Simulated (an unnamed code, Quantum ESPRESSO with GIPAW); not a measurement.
# Y2CN2O2: what the 13C spectrum says of the structure

A crystal of composition Y2CN2O2 (one database entry, not always the ambient form) has the 13C spectrum and parameters below, calculated by GIPAW (PBEsol; shifts against TMS, scatter of the reference line 0.8 ppm; spans on the shift scale).

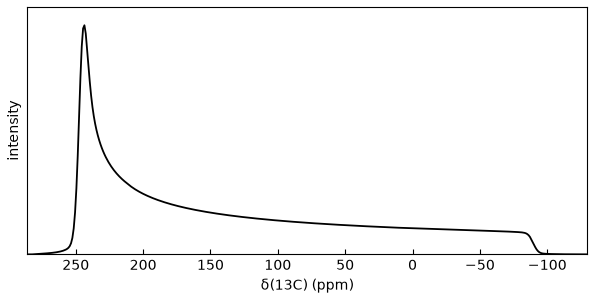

Simulated spectrum: 13C static powder, 16.4 T (175.6 MHz), lines broadened by 6.7 ppm; rigid lattice, with dipolar and J couplings left out. Most prominent maxima (ppm: height): 244: 1.00.

```csv
line,δ_iso (ppm),relative area,span (ppm),skew
A,134.1,1,335.6,1.00
```

**Question.** What do these values say of the surroundings and site symmetry of C?

A: skew ±1 point to an axis of order three or more.  The structure behind these values (space group P6_3/mmc; other structures could give like values):

```csv
line,surroundings,neighbours,bonds (Å),site symmetry
A,CN2,2,1.236,-6m2
```

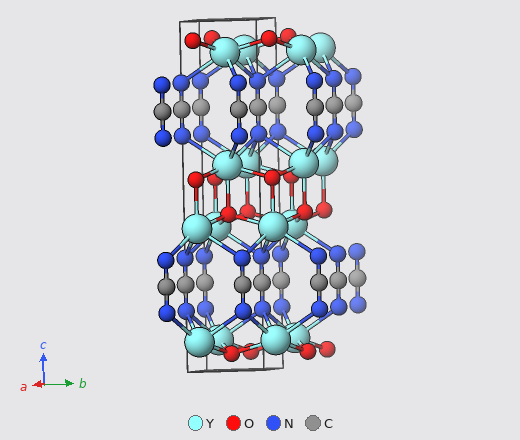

The structure (yttrium teal, oxygen red, nitrogen blue, carbon grey). 2×2×1 cells are drawn. Some periodic images of atoms are drawn too.

Measured cost of this study's runs, whether or not they are used above (PBEsol, Y2CN2O2, 14 atoms, k-mesh 6×6×2, cutoff 55 Ry), all on 4 MPI ranks of Arm Neoverse V2, shared host:

| program | run | wall time |
| --- | --- | --- |
| Quantum ESPRESSO's pw.x | SCF | 92 s |
| Quantum ESPRESSO's gipaw.x | NMR shieldings | 19 min |

Each time is that of one step. Some steps read the files of earlier runs, which need not all be listed here.

[Banner, clock, file and message-heading lines were taken out of the pw.x and gipaw.x logs.]

[Logs are printed without paths, hosts, clocks, repeated set-up lines and the standing remarks that a program may print on its own settings, such as how far it seeks lower states.]

[Hosts, paths, dates, database ids (printed as entryN), source tags and the programs' standing remarks are cut or masked in the printed files.]

[This study's Quantum ESPRESSO runs used a patched development version (8.0dev).]
